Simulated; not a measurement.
# Mg₃Zn₂S₅: geometry relaxation (part 1 of 2)

Mg₃Zn₂S₅ (I4/mmm, 10 atoms in the cell), computed with DFT PBE, scalar-relativistic, plane waves, PAW, no spin polarisation.

The structure was made by a generator, so it may or may not be a known phase.

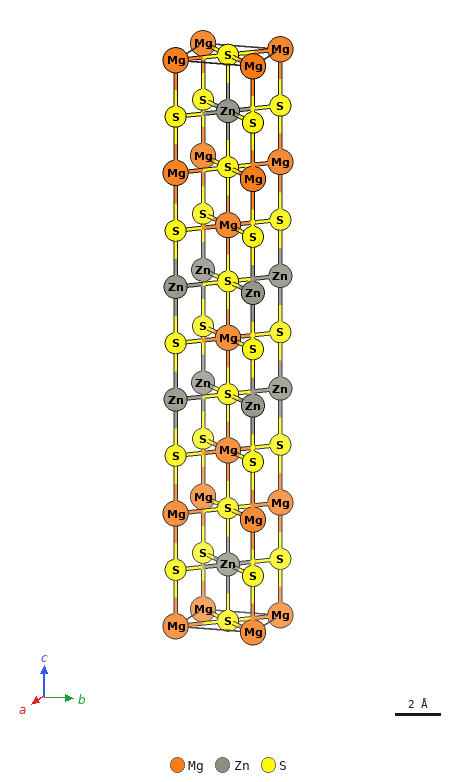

*The starting structure (ball-and-stick view of the cell 2 times as large as that of the calculation, set on its symmetry axes, seen slightly off an axis). An atom can appear more than once, as a periodic image.*

Near neighbours in the periodic cell (some may lie outside the picture): Mg has 6 S at 2.58 to 2.65 Å; Zn has 6 S at 2.57 to 2.59 Å; S has 5 Mg at 2.59 to 2.65 Å and 1 Zn at 2.57 Å; S has 2 Mg at 2.58 Å and 4 Zn at 2.59 Å; S has 4 Mg at 2.59 Å and 2 Zn at 2.58 Å.

Results in brief

| quantity | value |
| --- | --- |
| outcome | converged |
| space group (tolerance 0.01 Å) | I4/mmm (139) |
| electrons treated | 84 |
| free energy | −16930.3582 eV |
| Fermi energy | 7.007 eV |
| gap on the k-point mesh | 0.65 eV |
| pressure | 0.00 GPa |
| final volume | 173.99 Å³ |
| largest force (length of the vector) at the end | under 0.001 eV/Å |
| final cell | a = 13.216 Å, b = 13.216 Å, c = 13.216 Å, α = 164.06°, β = 164.06°, γ = 22.61° |
| hardware | 4 threads of Intel Xeon @ 2.50GHz (Skylake/Cascade Lake), 189 GiB of memory available, shared host |
| wall time | 2.4 min (CPU time 9.2 min) |
| peak memory | 1 GiB |

Input file
```yaml
crystal:
  lattice:
    - [-1.8319646418, 1.8319646418, 12.9594817745]
    - [1.8319646418, -1.8319646418, 12.9594817745]
    - [1.8319646418, 1.8319646418, -12.9594817745]
  atoms:
    - { symbol: Mg, position: [0.1990600905, 0.1990600905, 0.0] }
    - { symbol: Mg, position: [0.8009399095, 0.8009399095, 0.0] }
    - { symbol: Mg, position: [0.0, 0.0, 0.0] }
    - { symbol: Zn, position: [0.5995438518, 0.5995438518, 0.0] }
    - { symbol: Zn, position: [0.4004561482, 0.4004561482, 0.0] }
    - { symbol: S, position: [0.6987557322, 0.6987557322, 0.0] }
    - { symbol: S, position: [0.3012442678, 0.3012442678, 0.0] }
    - { symbol: S, position: [0.9003822702, 0.9003822702, 0.0] }
    - { symbol: S, position: [0.5, 0.5, 0.0] }
    - { symbol: S, position: [0.0996177298, 0.0996177298, 0.0] }
basis:
  ecutwfc: 420
kpoints:
  mp_grid: { grid: [10, 10, 10] }
hamiltonian:
  xc: pbe
scf:
  occupations: { method: fixed }
output:
  forces: true
  stress: true
  eigenvalues: true
relax:
  adjacent_minimum: "off"
  f_tol: 0.001
  max_steps: 60
  cell: { stress_tol: 0.01 }
```

Command:
```bash
dft run input.yaml --threads 4 --pin off --max-ram 8192MiB --backend cpu --events-out ev --progress --plain --runs-dir out
```

Output
```
basis.fft_grid_basis auto: the FFT boxes are laid along the combinations [[1, 0, 1], [0, 1, 1], [0, 0, 1]] of the cell's own vectors, 3.664, 3.664 and 13.216 Å long. The dense box has 25×25×90 points. Along the cell's own vectors, as sized, it would have 90×90×90, 12.96 times as many. Of the 16 symmetry operations that the crystal satisfies within crystal.symmetry.tolerance (time reversal apart; of a slab, those that keep its plane) the dense box along the cell's own vectors carries 16, and the one as laid loses 12 of those. basis.fft_grid_basis: typed keeps the cell's own vectors: state it where this run's energies or levels are differenced outside the engine with another run's, or held beside a run that keeps those vectors.
Engine: dft, x86_64-unknown-linux-gnu
Pseudopotentials: kind: paw
Pseudopotential: Mg, paw, valence charge 10, recommended cutoff 420 eV (normal), Mg.paw
Pseudopotential: Zn, paw, valence charge 12, recommended cutoff 420 eV (normal), Zn.paw
Pseudopotential: S, paw, valence charge 6, recommended cutoff 420 eV (normal), S.paw
Functional definition: PBE
  parameter kappa = 0.804
  parameter beta = 0.06672455060314922
  exchange = pbe_x(kappa = kappa, mu = beta*pi^2/3)
  correlation = pbe_c(beta = beta)
Crystal: 10 atoms, lattice volume = 173.973 Å³
Basis set: ecut = 420 eV, 3375 PW (Γ), FFT grids on a1+a3, a2+a3, a3, exchange–correlation on 50×50×180 points (8 copies of the dense FFT grid, shifted against one another)
Bands: 52, of which v1, the nominal top of the filled ones, is band 42 counted from 1 (41 counted from 0)
Symmetry: 16 space group operations
Space group: I4/mmm (ITA 139), of the structure as read, at distance tolerance 5.6e-5 Å
k-points: 102 of 1000
Non-local potential: Mg, projectors of the file, l = 0: 3, l = 1: 2, l = 2: 1
Non-local potential: Zn, projectors of the file, l = 0: 2, l = 1: 2, l = 2: 3, l = 3: 1
Non-local potential: S, projectors of the file, l = 0: 2, l = 1: 2, l = 2: 2
PAW form: soft (Blöchl's): semilocal exchange-correlation on the pseudo side does not see the compensation charge
PAW one-centre angular grid: Mg, 110 points (default); XC on 64 Gauss nodes
PAW one-centre angular grid: Zn, 590 points (default); XC on 64 Gauss nodes
PAW one-centre angular grid: S, 110 points (default); XC on 64 Gauss nodes
Initial density: superposition of atomic densities (neutral atoms: chi_scale 0, normalization atom), corrected by the library's trained network
Initial wavefunctions: pseudopotential atomic-orbital guess
Functional: x = pbe(κ = 0.804, μ = 0.2195149727645171), c = pbe(β = 0.06672455060314922)
SCF iter   1: F=—  HF=-16930.364978 eV  |F-HF|=—  |Δ(HF+E_count)|=         —  Δρ=1.23e-3  dr2=2.00e-2  ethr=1.77e-3  ⟨swp⟩=4.7  Hψ=18867  notcnv=0  defer=688
preconditioner: auto → Resta (q_TF=auto, 2.417 Å⁻¹)  ε∞=5.4  [insulator: Δε(μ)=0.634 eV  Ē_g=10.396 eV  n_scr=40 (ndim 8)  ℏωp=21.8 eV  f_vac=0.000  ε∞_Penn≈5.4]
SCF iter   2: F=—  HF=-16930.359142 eV  |F-HF|=—  |Δ(HF+E_count)|=   5.84e-3  Δρ=7.77e-4  dr2=3.77e-3  ethr=2.38e-5  ⟨swp⟩=2.7  Hψ=8393  notcnv=0  defer=809
SCF iter   3: F=—  HF=-16930.358462 eV  |F-HF|=—  |Δ(HF+E_count)|=   6.80e-4  Δρ=4.60e-4  dr2=6.14e-4  ethr=4.49e-6  ⟨swp⟩=2.4  Hψ=7732  notcnv=0  defer=814
SCF iter   4: F=—  HF=-16930.358262 eV  |F-HF|=—  |Δ(HF+E_count)|=   2.00e-4  Δρ=2.54e-4  dr2=1.07e-4  ethr=7.31e-7  ⟨swp⟩=2.0  Hψ=7654  notcnv=0  defer=795
SCF iter   5: F=—  HF=-16930.358228 eV  |F-HF|=—  |Δ(HF+E_count)|=   3.39e-5  Δρ=5.62e-5  dr2=7.26e-6  ethr=1.27e-7  ⟨swp⟩=2.0  Hψ=7594  notcnv=0  defer=627
SCF iter   6: F=—  HF=-16930.358219 eV  |F-HF|=—  |Δ(HF+E_count)|=   9.55e-6  Δρ=1.71e-5  dr2=5.64e-7  ethr=8.64e-9  ⟨swp⟩=2.0  Hψ=9386  notcnv=0  defer=537
SCF iter   7: F=-16930.358219 eV  HF=-16930.358219 eV  |F-HF|=1.44e-8  |Δ(HF+E_count)|=   1.69e-7  Δρ=4.79e-6  dr2=3.26e-8  ethr=1.19e-10  ⟨swp⟩=15.3  Hψ=31640  notcnv=0
SCF 1 converged in 7 iterations: F = -16930.358219 eV  dr2 = 3.26e-8
  greatest PAW one-centre occupation: 1.000 electrons in one spin orbital (limit 2), on the Mg atom at site 2 (counted from 0), in its partial waves of l = 0
relax step   1: F+E_penalty+E_count = -16930.35821880 eV  Δ(F+E_penalty+E_count) = +0.000e0 eV  max|allowed force component| = 3.870e-3 eV/Å  Δτ_max = 0.0000 Å  P = +0.006 GPa  Ω = 173.973 Å³  (7 SCF iters, dr2 threshold 1.00e-7 eV, accepted)
Crystal: 10 atoms, lattice volume = 173.987 Å³
Initial density: handed on by an earlier stage of this run
Initial wavefunctions: those handed on with the density
iter 1 solved again at ethr=4.46e-9 eV; its pass at ethr=3.10e-3 eV (dr2=3.75e-6 eV) is discarded
SCF iter   1: F=—  HF=-16930.358233 eV  |F-HF|=—  |Δ(HF+E_count)|=         —  Δρ=4.19e-5  dr2=3.82e-6  ethr=4.46e-9  ⟨swp⟩=2.0  Hψ=15873  notcnv=0  defer=401
preconditioner: auto → Resta (q_TF=auto, 2.416 Å⁻¹)  ε∞=5.4  [insulator: Δε(μ)=0.649 eV  Ē_g=10.389 eV  n_scr=40 (ndim 8)  ℏωp=21.8 eV  f_vac=0.000  ε∞_Penn≈5.4]
SCF iter   2: F=—  HF=-16930.358221 eV  |F-HF|=—  |Δ(HF+E_count)|=   1.20e-5  Δρ=2.01e-5  dr2=7.26e-7  ethr=4.46e-9  ⟨swp⟩=2.0  Hψ=9135  notcnv=0  defer=401
SCF iter   3: F=—  HF=-16930.358221 eV  |F-HF|=—  |Δ(HF+E_count)|=   1.49e-7  Δρ=3.31e-6  dr2=2.57e-8  ethr=8.64e-10  ⟨swp⟩=2.0  Hψ=8864  notcnv=0  defer=401
SCF iter   4: F=—  HF=-16930.358221 eV  |F-HF|=—  |Δ(HF+E_count)|=  5.82e-11  Δρ=1.28e-6  dr2=3.13e-9  ethr=3.06e-11  ⟨swp⟩=2.0  Hψ=8873  notcnv=0  defer=401
SCF iter   5: F=—  HF=-16930.358221 eV  |F-HF|=—  |Δ(HF+E_count)|=  7.09e-10  Δρ=1.14e-6  dr2=1.40e-9  ethr=1.11e-12  ⟨swp⟩=8.5  Hψ=25232  notcnv=0
SCF iter   6: F=-16930.358221 eV  HF=-16930.358221 eV  |F-HF|=1.82e-11  |Δ(HF+E_count)|=  9.50e-10  Δρ=2.86e-7  dr2=1.14e-10  ethr=1.11e-12  ⟨swp⟩=4.0  Hψ=16406  notcnv=0
SCF 2 converged in 6 iterations: F = -16930.358221 eV  dr2 = 1.14e-10
relax step   2: F+E_penalty+E_count = -16930.35822106 eV  Δ(F+E_penalty+E_count) = -2.260e-6 eV  max|allowed force component| = 2.268e-3 eV/Å  Δτ_max = 0.0005 Å  P = +0.001 GPa  Ω = 173.987 Å³  energy of the carried Pulay correction = -2.887e-6 eV  (6 SCF iters, dr2 threshold 9.36e-10 eV, accepted)
Crystal: 10 atoms, lattice volume = 173.983 Å³
iter 1 solved again at ethr=1.06e-8 eV; its pass at ethr=3.10e-3 eV (dr2=8.87e-6 eV) is discarded
SCF iter   1: F=—  HF=-16930.358239 eV  |F-HF|=—  |Δ(HF+E_count)|=         —  Δρ=6.40e-5  dr2=9.03e-6  ethr=1.06e-8  ⟨swp⟩=2.0  Hψ=15334  notcnv=0  defer=407
preconditioner: auto → Resta (q_TF=auto, 2.416 Å⁻¹)  ε∞=5.4  [insulator: Δε(μ)=0.650 eV  Ē_g=10.389 eV  n_scr=40 (ndim 8)  ℏωp=21.8 eV  f_vac=0.000  ε∞_Penn≈5.4]
SCF iter   2: F=—  HF=-16930.358224 eV  |F-HF|=—  |Δ(HF+E_count)|=   1.45e-5  Δρ=3.02e-5  dr2=1.71e-6  ethr=1.06e-8  ⟨swp⟩=2.0  Hψ=8829  notcnv=0  defer=407
SCF iter   3: F=—  HF=-16930.358224 eV  |F-HF|=—  |Δ(HF+E_count)|=   3.69e-8  Δρ=4.51e-6  dr2=5.31e-8  ethr=2.03e-9  ⟨swp⟩=2.0  Hψ=8847  notcnv=0  defer=407
SCF iter   4: F=—  HF=-16930.358224 eV  |F-HF|=—  |Δ(HF+E_count)|=  8.51e-10  Δρ=1.80e-6  dr2=6.55e-9  ethr=6.32e-11  ⟨swp⟩=2.0  Hψ=8869  notcnv=0  defer=407
SCF iter   5: F=—  HF=-16930.358224 eV  |F-HF|=—  |Δ(HF+E_count)|=  1.49e-10  Δρ=1.43e-6  dr2=1.98e-9  ethr=7.79e-12  ⟨swp⟩=2.0  Hψ=7428  notcnv=0  defer=407
SCF iter   6: F=-16930.358224 eV  HF=-16930.358224 eV  |F-HF|=7.64e-11  |Δ(HF+E_count)|=   1.19e-9  Δρ=3.95e-7  dr2=2.29e-10  ethr=1.00e-12  ⟨swp⟩=7.7  Hψ=26344  notcnv=0
SCF 3 converged in 6 iterations: F = -16930.358224 eV  dr2 = 2.29e-10
relax step   3: F+E_penalty+E_count = -16930.35822430 eV  Δ(F+E_penalty+E_count) = -3.236e-6 eV  max|allowed force component| = 1.266e-3 eV/Å  Δτ_max = 0.0007 Å  P = +0.003 GPa  Ω = 173.983 Å³  energy of the carried Pulay correction = -2.083e-6 eV  (6 SCF iters, dr2 threshold 3.21e-10 eV, accepted)
Crystal: 10 atoms, lattice volume = 173.991 Å³
iter 1 solved again at ethr=2.41e-10 eV; its pass at ethr=3.10e-3 eV (dr2=2.02e-7 eV) is discarded
SCF iter   1: F=—  HF=-16930.358236 eV  |F-HF|=—  |Δ(HF+E_count)|=         —  Δρ=9.01e-6  dr2=2.09e-7  ethr=2.41e-10  ⟨swp⟩=2.4  Hψ=17351  notcnv=0
SCF iter   2: F=—  HF=-16930.358223 eV  |F-HF|=—  |Δ(HF+E_count)|=   1.29e-5  Δρ=3.80e-6  dr2=2.52e-8  ethr=2.41e-10  ⟨swp⟩=2.4  Hψ=9287  notcnv=0
SCF iter   3: F=—  HF=-16930.358223 eV  |F-HF|=—  |Δ(HF+E_count)|=  5.64e-10  Δρ=1.50e-6  dr2=3.99e-9  ethr=3.00e-11  ⟨swp⟩=2.0  Hψ=7170  notcnv=0
SCF iter   4: F=—  HF=-16930.358223 eV  |F-HF|=—  |Δ(HF+E_count)|=  3.64e-11  Δρ=7.23e-7  dr2=8.04e-10  ethr=4.75e-12  ⟨swp⟩=2.0  Hψ=7370  notcnv=0
SCF iter   5: F=—  HF=-16930.358223 eV  |F-HF|=—  |Δ(HF+E_count)|=  1.96e-10  Δρ=2.95e-7  dr2=1.55e-10  ethr=1.00e-12  ⟨swp⟩=2.0  Hψ=7147  notcnv=0
SCF iter   6: F=-16930.358223 eV  HF=-16930.358223 eV  |F-HF|=1.46e-11  |Δ(HF+E_count)|=  2.91e-11  Δρ=8.80e-8  dr2=7.61e-12  ethr=1.00e-12  ⟨swp⟩=6.7  Hψ=23636  notcnv=0
SCF 4 converged in 6 iterations: F = -16930.358223 eV  dr2 = 7.61e-12
relax step   4: F+E_penalty+E_count = -16930.35822292 eV  Δ(F+E_penalty+E_count) = +1.378e-6 eV  max|allowed force component| = 3.829e-4 eV/Å  Δτ_max = 0.0002 Å  P = -0.000 GPa  Ω = 173.991 Å³  energy of the carried Pulay correction = -3.799e-6 eV  (6 SCF iters, dr2 threshold 1.00e-10 eV, accepted)
Initial wavefunctions: pseudopotential atomic-orbital guess (no wavefunctions were taken with the density)
iter 1 solved again at ethr=4.27e-8 eV; its pass at ethr=3.10e-3 eV (dr2=3.59e-5 eV) is discarded
SCF iter   1: F=—  HF=-16930.358237 eV  |F-HF|=—  |Δ(HF+E_count)|=         —  Δρ=1.20e-5  dr2=2.82e-8  ethr=4.27e-8  ⟨swp⟩=3.4  Hψ=32000  notcnv=0  defer=800
preconditioner: auto → Resta (q_TF=auto, 2.416 Å⁻¹)  ε∞=5.4  [insulator: Δε(μ)=0.649 eV  Ē_g=10.425 eV  n_scr=40 (ndim 8)  ℏωp=21.8 eV  f_vac=0.000  ε∞_Penn≈5.4]
SCF iter   2: F=—  HF=-16930.358225 eV  |F-HF|=—  |Δ(HF+E_count)|=   1.14e-5  Δρ=5.97e-6  dr2=7.39e-9  ethr=3.36e-11  ⟨swp⟩=3.0  Hψ=13137  notcnv=0  defer=726
SCF iter   3: F=—  HF=-16930.358226 eV  |F-HF|=—  |Δ(HF+E_count)|=   2.28e-7  Δρ=4.10e-6  dr2=2.70e-9  ethr=8.79e-12  ⟨swp⟩=1.5  Hψ=5886  notcnv=0  defer=726
SCF iter   4: F=—  HF=-16930.358226 eV  |F-HF|=—  |Δ(HF+E_count)|=   2.09e-7  Δρ=7.71e-7  dr2=3.02e-10  ethr=3.22e-12  ⟨swp⟩=2.0  Hψ=8815  notcnv=0  defer=726
SCF iter   5: F=—  HF=-16930.358226 eV  |F-HF|=—  |Δ(HF+E_count)|=   3.71e-9  Δρ=1.56e-7  dr2=1.59e-11  ethr=1.00e-12  ⟨swp⟩=2.0  Hψ=6416  notcnv=0  defer=726
SCF iter   6: F=-16930.358226 eV  HF=-16930.358226 eV  |F-HF|=7.28e-12  |Δ(HF+E_count)|=  1.82e-10  Δρ=4.16e-8  dr2=2.94e-12  ethr=1.00e-12  ⟨swp⟩=16.3  Hψ=35088  notcnv=0
SCF 5 converged in 6 iterations: F = -16930.358226 eV  dr2 = 2.94e-12
relax step   5: F+E_penalty+E_count = -16930.35822593 eV  Δ(F+E_penalty+E_count) = -3.012e-6 eV  max|allowed force component| = 3.828e-4 eV/Å  Δτ_max = 0.0000 Å  P = -0.000 GPa  Ω = 173.991 Å³  stress off target by 9.95e-4 GPa  SCF on the basis re-selected at this cell (its energy is not comparable with the rows above)  (6 SCF iters)
```

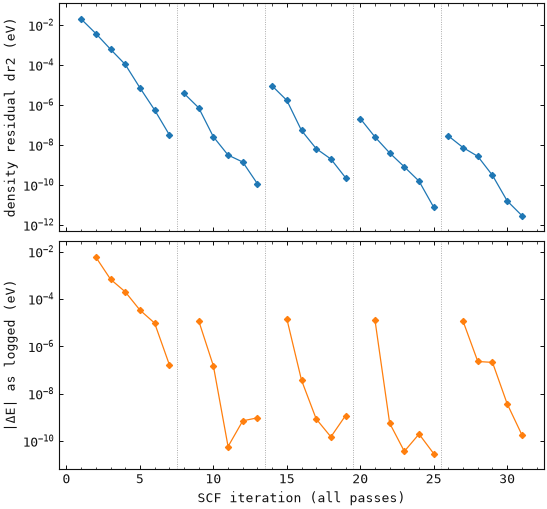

*Convergence of the self-consistent field: density residual dr2 and size of the energy change against the SCF iteration. The dotted lines part the SCF passes of the relaxation: geometry steps, rejected trials and re-solves on a re-selected basis.*

The 5 passes take 6 to 7 iterations each, 31 in all.
